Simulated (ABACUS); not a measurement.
# Sb: band-structure run

Sb (R-3m, 2 atoms in the cell), computed with Kohn-Sham DFT of a periodic cell, PBE, SPMS ONCV 1.0 PBE, no spin polarisation (ABACUS 3.10.1).

The structure derives from an entry of the Crystallography Open Database. It belongs to a series of runs on one base structure; here: bands on the converged density.

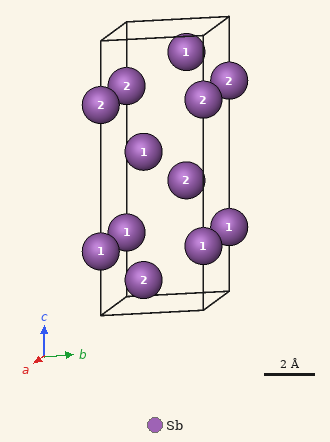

**Figure 1.** The structure as given in the input (spheres-only view of the cell 3 times as large as that of the calculation, set on its symmetry axes, seen slightly off an axis; atoms are numbered from 1 in the order of the input).

Input:
```
INPUT_PARAMETERS
suffix              Sb
calculation         nscf
basis_type          lcao
pseudo_dir          ./
orbital_dir         ./
symmetry            -1
dft_functional      pbe
ecutwfc             100.0
pseudo_rcut         10
nspin               1
nbands              25
ks_solver           scalapack_gvx
smearing_method     fd
smearing_sigma      0.00367493
scf_thr             1e-07
scf_nmax            100
mixing_type         broyden
mixing_beta         0.7
init_chg            file
out_band            1
```

File STRU:
```
ATOMIC_SPECIES
Sb 121.7600 51_Sb_15_2.3_2.4_pbe_n_v1.0.upf

NUMERICAL_ORBITAL
Sb_confined-atom_8au_2s2p2d.orb

LATTICE_CONSTANT
1.8897261246

LATTICE_VECTORS
4.5066618300 0.0000000000 0.0000000000
2.4472316736 3.7843173738 0.0000000000
2.4472316736 1.3317864784 3.5422313253

ATOMIC_POSITIONS
Direct

Sb
0.0
2
0.7665100000 0.7665100000 0.7665100000 1 1 1
0.2334900000 0.2334900000 0.2334900000 1 1 1
```

File KPT:
```
K_POINTS
13
Line
0.00000000 0.00000000 0.00000000 10 // G
0.50000000 0.00000000 0.00000000 10 // L
0.50000000 0.23968736 -0.23968736 1 // B1
0.76031264 0.50000000 0.23968736 10 // B
0.50000000 0.50000000 0.50000000 10 // Z
0.00000000 0.00000000 0.00000000 10 // G
0.36984368 0.00000000 -0.36984368 1 // X
0.63015632 0.36984368 0.00000000 10 // Q
0.50000000 0.50000000 0.00000000 10 // F
0.63015632 0.63015632 0.23968736 10 // P1
0.50000000 0.50000000 0.50000000 1 // Z
0.50000000 0.00000000 0.00000000 10 // L
0.76031264 0.36984368 0.36984368 1 // P
```

Machine: 4 threads of AMD EPYC (Zen 4), 16 GiB of memory available, shared host.

Launched with:
```bash
OMP_NUM_THREADS=1 mpirun -np 4 abacus > log
```

The program's output:
```
ABACUS v3.10.1

               Atomic-orbital Based Ab-initio Computation at UStc

 ------------------------------------------------------------------------------------

 READING GENERAL INFORMATION
                           global_out_dir = OUT.Sb/
                           global_in_card = INPUT
                               pseudo_dir = ./
                              orbital_dir = ./
                                    DSIZE = 4
                                    GSIZE = 1

 READING UNITCELL INFORMATION
                                    ntype = 1
                  lattice constant (Bohr) = 1.88973
              lattice constant (Angstrom) = 1

 READING ATOM TYPE 1
                               atom label = Sb
                      L=0, number of zeta = 2
                      L=1, number of zeta = 2
                      L=2, number of zeta = 2
             number of atom for this type = 2

                        TOTAL ATOM NUMBER = 2
DIRECT COORDINATES
    atom                   x                   y                   z     mag                  vx                  vy                  vz
taud_Sb1            0.7665100000        0.7665100000        0.7665100000  0.0000        0.0000000000        0.0000000000        0.0000000000
taud_Sb2            0.2334900000        0.2334900000        0.2334900000  0.0000        0.0000000000        0.0000000000        0.0000000000

                          Volume (Bohr^3) = 407.677
                             Volume (A^3) = 60.4114

 Lattice vectors: (Cartesian coordinate: in unit of a_0)
             +4.50666                  +0                  +0
             +2.44723            +3.78432                  +0
             +2.44723            +1.33179            +3.54223
 Reciprocal vectors: (Cartesian coordinate: in unit of 2 pi/a_0)
            +0.221894           -0.143494          -0.0993505
                   -0           +0.264248          -0.0993505
                   +0                  -0           +0.282308
 The esolver type has been set to : ksdft_lcao

                PAO radial cut off (Bohr) = 10

 Read in pseudopotential file is 51_Sb_15_2.3_2.4_pbe_n_v1.0.upf
                     pseudopotential type = NC
          exchange-correlation functional = PBE
                 nonlocal core correction = 1
                        valence electrons = 15
                                     lmax = 3
                           number of zeta = 3
                     number of projectors = 8
                           L of projector = 0
                           L of projector = 0
                           L of projector = 1
                           L of projector = 1
                           L of projector = 2
                           L of projector = 2
                           L of projector = 3
                           L of projector = 3
     initial pseudo atomic orbital number = 18

 SETUP THE ELECTRONS NUMBER
            electron number of element Sb = 15
      total electron number of element Sb = 30
            AUTOSET number of electrons:  = 30
                           occupied bands = 15
                                   NLOCAL = 36
                                   NBANDS = 25
                                   NBANDS = 25
                                   NLOCAL = 36

%%%%%%%%%%%%%%%%%%%%%%%%%%%%%%%%%%%%%%%%%%%%%%%%%%%%%%%%%%%%%%%%%%%%%%%%%%%%%%%%%%%%%%%%%%%%%%%%%%%%%%%%%%
 Warning: the number of valence electrons in pseudopotential > 5 for Sb: [Kr] 4d10 5s2 5p3
 Pseudopotentials with additional electrons can yield (more) accurate outcomes, but may be less efficient.
 If you're confident that your chosen pseudopotential is appropriate, you can safely ignore this warning.
%%%%%%%%%%%%%%%%%%%%%%%%%%%%%%%%%%%%%%%%%%%%%%%%%%%%%%%%%%%%%%%%%%%%%%%%%%%%%%%%%%%%%%%%%%%%%%%%%%%%%%%%%%

 SETUP THE PLANE WAVE BASIS
 energy cutoff for charge/potential (unit:Ry) = 400
            fft grid for charge/potential = [ 60, 60, 60 ]
                        fft grid division = [ 3, 3, 3 ]
        big fft grid for charge/potential = [ 20, 20, 20 ]
                                     nbxx = 2000
                                     nrxx = 54000

 SETUP PLANE WAVES FOR CHARGE/POTENTIAL
                    number of plane waves = 55077
                         number of sticks = 1935

 PARALLEL PW FOR CHARGE/POTENTIAL
     PROC   COLUMNS(POT)             PW
        1            484          13770
        2            484          13770
        3            484          13770
        4            483          13767
 --------------- sum -------------------
        4           1935          55077
                            number of |g| = 3671
                                  max |g| = 36.1789
                                  min |g| = 0.21549

----------- Double Check Mixing Parameters Begin ------------
mixing_type: broyden
mixing_beta: 0.7
mixing_gg0: 1
mixing_gg0_min: 0.1
mixing_ndim: 8
----------- Double Check Mixing Parameters End ------------

 SETUP K-POINTS
                                    nspin = 1
                                   nkstot = 94
K-POINTS DIRECT COORDINATES
 KPOINTS    DIRECT_X    DIRECT_Y    DIRECT_Z  WEIGHT
       1  0.00000000  0.00000000  0.00000000  1.0000
       2  0.05000000  0.00000000  0.00000000  1.0000
       3  0.10000000  0.00000000  0.00000000  1.0000
       4  0.15000000  0.00000000  0.00000000  1.0000
       5  0.20000000  0.00000000  0.00000000  1.0000
       6  0.25000000  0.00000000  0.00000000  1.0000
       7  0.30000000  0.00000000  0.00000000  1.0000
       8  0.35000000  0.00000000  0.00000000  1.0000
       9  0.40000000  0.00000000  0.00000000  1.0000
      10  0.45000000  0.00000000  0.00000000  1.0000
      11  0.50000000  0.00000000  0.00000000  1.0000
      12  0.50000000  0.02396874 -0.02396874  1.0000
      13  0.50000000  0.04793747 -0.04793747  1.0000
      14  0.50000000  0.07190621 -0.07190621  1.0000
      15  0.50000000  0.09587494 -0.09587494  1.0000
      16  0.50000000  0.11984368 -0.11984368  1.0000
      17  0.50000000  0.14381242 -0.14381242  1.0000
      18  0.50000000  0.16778115 -0.16778115  1.0000
      19  0.50000000  0.19174989 -0.19174989  1.0000
      20  0.50000000  0.21571862 -0.21571862  1.0000
      21  0.50000000  0.23968736 -0.23968736  1.0000
      22  0.76031264  0.50000000  0.23968736  1.0000
      23  0.73428138  0.50000000  0.26571862  1.0000
      24  0.70825011  0.50000000  0.29174989  1.0000
      25  0.68221885  0.50000000  0.31778115  1.0000
      26  0.65618758  0.50000000  0.34381242  1.0000
      27  0.63015632  0.50000000  0.36984368  1.0000
      28  0.60412506  0.50000000  0.39587494  1.0000
      29  0.57809379  0.50000000  0.42190621  1.0000
      30  0.55206253  0.50000000  0.44793747  1.0000
[... 64 further k points ...]

           k-point number in this process = 94
       minimum distributed K point number = 94

[... K-POINTS CARTESIAN COORDINATES: 94 rows ...]

[... K-POINTS DIRECT COORDINATES: 94 rows ...]

 SETUP PLANE WAVES FOR WAVE FUNCTIONS
     energy cutoff for wavefunc (unit:Ry) = 100
              fft grid for wave functions = [ 60, 60, 60 ]
                    number of plane waves = 8213
                         number of sticks = 553

 PARALLEL PW FOR WAVE FUNCTIONS
     PROC   COLUMNS(POT)             PW
        1            138           2053
        2            138           2053
        3            139           2054
        4            138           2053
 --------------- sum -------------------
        4            553           8213

 SET NONLOCAL PSEUDOPOTENTIAL PROJECTORS
 max number of nonlocal projetors among all species is 8

 -------------------------------------------
 NONSELF-CONSISTENT
 -------------------------------------------

 SETUP SEARCHING RADIUS FOR PROGRAM TO SEARCH ADJACENT ATOMS
                  longest orb rcut (Bohr) = 8
   longest nonlocal projector rcut (Bohr) = 2.46
                     search radius (Bohr) = 20.9
              searching radius is (Bohr)) = 20.9
         searching radius unit is (Bohr)) = 1.89
                         PeriodicBoundary = 1
                        Radius(unit:lat0) = 11.1
                                   glayer = [ 5, 5, 5 ]
                             glayer_minus = [ 4, 4, 4 ]

Find the coordinate range of the input atom(unit:lat0).
                                  min_tau = [ -35.4, -19.3, -13.3 ]
                                  max_tau = [ 44.8, 24.4, 16.9 ]
                                BoxNumber = [ 9, 9, 9 ]

 SETUP EXTENDED REAL SPACE GRID FOR GRID INTEGRATION
                          real space grid = [ 60, 60, 60 ]
                 big cell numbers in grid = [ 20, 20, 20 ]
             meshcell numbers in big cell = [ 3, 3, 3 ]
                        extended fft grid = [ 24, 24, 24 ]
                dimension of extened grid = [ 69, 69, 69 ]
                            UnitCellTotal = 125
              Atom number in sub-FFT-grid = 2
    Local orbitals number in sub-FFT-grid = 36
                                ParaV.nnr = 19440
                                 init_chg = file
 try to read charge from file
 Read in the charge density: OUT.Sb//Sb-CHARGE-DENSITY.restart

 LCAO ALGORITHM --------------- ION=   1  ELEC=   1--------------------------------
[... levels at 94 k points of this process ...]

 Density error is 0.00000000000
----------------------------------------------------------
     Energy           Rydberg                 eV
----------------------------------------------------------
 E_KohnSham     -344.4906708093      -4687.0360308487
 E_KS(sigma->0) -344.4904527107      -4687.0330634653
 E_Harris       -344.4906708093      -4687.0360308487
 E_band         -22.6849430015       -308.6444836259
 E_one_elec     -123.3598186927      -1678.3964384673
 E_Hartree      76.3520116359        1038.8224120109
 E_xc           -81.7734573421       -1112.5849650122
 E_Ewald        -215.7089702133      -2934.8711046132
 E_entropy(-TS) -0.0004361972        -0.0059347668
 E_descf        0.0000000000         0.0000000000
 E_exx          0.0000000000         0.0000000000
 E_Fermi        0.8034125041         10.9309878996
----------------------------------------------------------

 charge density convergence is achieved
 final etot is -4687.0360308 eV
 EFERMI = 10.930987900 eV

 STATE ENERGY(eV) AND OCCUPATIONS    NSPIN == 1
 1/94 kpoint (Cartesian) = 0.0000 0.0000 0.0000 (1722 pws)
       1       -18.4086      0.0212766
       2       -18.4086      0.0212766
       3       -18.3181      0.0212766
       4       -18.3181      0.0212766
       5       -18.2866      0.0212766
       6       -18.2039      0.0212766
       7       -18.2039      0.0212766
       8       -18.1908      0.0212766
       9       -18.1244      0.0212766
      10       -18.1244      0.0212766
      11       -1.66686      0.0212766
      12        6.24900      0.0212766
      13        9.05321      0.0212766
      14        9.32274      0.0212766
      15        9.32274      0.0212766
      16        13.2427    1.77089e-22
      17        13.9520    1.22385e-28
      18        13.9520    1.22385e-28
      19        16.3749    1.10245e-49
      20        16.3749    1.10245e-49
      21        16.8562    7.27339e-54
      22        18.3291    1.17173e-66
      23        18.3291    1.17173e-66
      24        19.3248    2.63282e-75
      25        28.7431        0.00000

 2/94 kpoint (Cartesian) = 0.011095 -0.0071747 -0.0049675 (1727 pws)
       1       -18.4076      0.0212766
       2       -18.4072      0.0212766
       3       -18.3176      0.0212766
       4       -18.3173      0.0212766
       5       -18.2860      0.0212766
       6       -18.2045      0.0212766
       7       -18.2043      0.0212766
       8       -18.1915      0.0212766
       9       -18.1259      0.0212766
      10       -18.1255      0.0212766
      11       -1.63947      0.0212766
      12        6.11828      0.0212766
      13        9.06942      0.0212766
      14        9.31279      0.0212766
      15        9.36228      0.0212766
      16        13.2483    1.58575e-22
      17        13.8813    5.03085e-28
      18        13.8857    4.61062e-28
      19        16.3382    2.29625e-49
      20        16.3484    1.87555e-49
      21        16.6804    2.44870e-52
      22        18.5655    1.03680e-68
      23        18.6909    8.44357e-70
      24        19.4855    1.05804e-76
      25        28.7415        0.00000

 3/94 kpoint (Cartesian) = 0.022189 -0.014349 -0.0099351 (1728 pws)
       1       -18.4048      0.0212766
       2       -18.4028      0.0212766
       3       -18.3162      0.0212766
       4       -18.3148      0.0212766
       5       -18.2843      0.0212766
       6       -18.2065      0.0212766
       7       -18.2054      0.0212766
       8       -18.1936      0.0212766
       9       -18.1301      0.0212766
      10       -18.1287      0.0212766
      11       -1.55741      0.0212766
      12        5.76623      0.0212766
      13        9.08355      0.0212766
      14        9.28563      0.0212766
      15        9.48478      0.0212766
      16        13.2236    2.59769e-22
      17        13.6721    3.30114e-26
      18        13.6941    2.12568e-26
      19        16.2172    2.58442e-48
      20        16.3740    1.12340e-49
      21        16.5394    4.10713e-51
      22        19.1614    6.91516e-74
      23        19.4533    2.01197e-76
      24        19.9238    1.64966e-80
      25        28.7091        0.00000

 4/94 kpoint (Cartesian) = 0.033284 -0.021524 -0.014903 (1725 pws)
       1       -18.4001      0.0212766
       2       -18.3958      0.0212766
       3       -18.3138      0.0212766
       4       -18.3107      0.0212766
       5       -18.2814      0.0212766
       6       -18.2096      0.0212766
       7       -18.2074      0.0212766
       8       -18.1970      0.0212766
       9       -18.1368      0.0212766
      10       -18.1338      0.0212766
      11       -1.42088      0.0212766
      12        5.26925      0.0212766
      13        9.07974      0.0212766
      14        9.24792      0.0212766
      15        9.65764      0.0212766
      16        13.0873    3.96291e-21
      17        13.3541    1.90840e-23
      18        13.3950    8.42251e-24
      19        16.2127    2.82663e-48
      20        16.5620    2.61767e-51
      21        16.5800    1.82551e-51
      22        19.9649    7.24590e-81
      23        20.3664    2.36159e-84
      24        20.5559    5.33451e-86
      25        28.4902        0.00000

 5/94 kpoint (Cartesian) = 0.044379 -0.028699 -0.019870 (1723 pws)
       1       -18.3939      0.0212766
       2       -18.3861      0.0212766
       3       -18.3108      0.0212766
       4       -18.3053      0.0212766
       5       -18.2775      0.0212766
       6       -18.2139      0.0212766
       7       -18.2105      0.0212766
       8       -18.2014      0.0212766
       9       -18.1458      0.0212766
      10       -18.1405      0.0212766
      11       -1.23023      0.0212766
      12        4.69061      0.0212766
      13        9.07527      0.0212766
      14        9.20755      0.0212766
      15        9.83764      0.0212766
      16        12.8195    8.40455e-19
      17        12.9833    3.17486e-20
      18        13.0169    1.62058e-20
      19        16.4775    1.41664e-50
      20        16.7401    7.42510e-53
      21        16.9195    2.05353e-54
      22        20.8993    5.54821e-89
      23        21.2767        0.00000
      24        21.3875        0.00000
      25        27.7021        0.00000

 6/94 kpoint (Cartesian) = 0.055473 -0.035873 -0.024838 (1724 pws)
       1       -18.3867      0.0212766
       2       -18.3742      0.0212766
       3       -18.3073      0.0212766
       4       -18.2985      0.0212766
       5       -18.2727      0.0212766
       6       -18.2192      0.0212766
       7       -18.2154      0.0212766
       8       -18.2062      0.0212766
       9       -18.1562      0.0212766
      10       -18.1485      0.0212766
      11      -0.986289      0.0212766
      12        4.07303      0.0212766
      13        9.08346      0.0212766
      14        9.17150      0.0212766
      15        10.0065      0.0212766
      16        12.4692    9.27764e-16
      17        12.6080    5.77986e-17
      18        12.6099    5.55970e-17
      19        16.9552    1.00588e-54
      20        17.0288    2.30563e-55
      21        17.4187    9.46575e-59
      22        21.9295        0.00000
      23        22.0303        0.00000
      24        22.4520        0.00000
      25        26.4340        0.00000

[... levels at 88 further k points ...]

 --------------------------------------------
 !FINAL_ETOT_IS -4687.036030848666 eV
 --------------------------------------------

 Output bands in file: OUT.Sb/BANDS_1.dat
```

Key numbers:

- outcome: converged
- space group (tolerance 0.01 Å): R-3m (166)
- electrons treated: 30
- Fermi energy of the self-consistent step: 11.077 eV
- wall time: 1.1 s (CPU time 4 s)
- peak memory: 0.36 GiB

Notes:

Points of doubt noted for this run: home made orbitals.
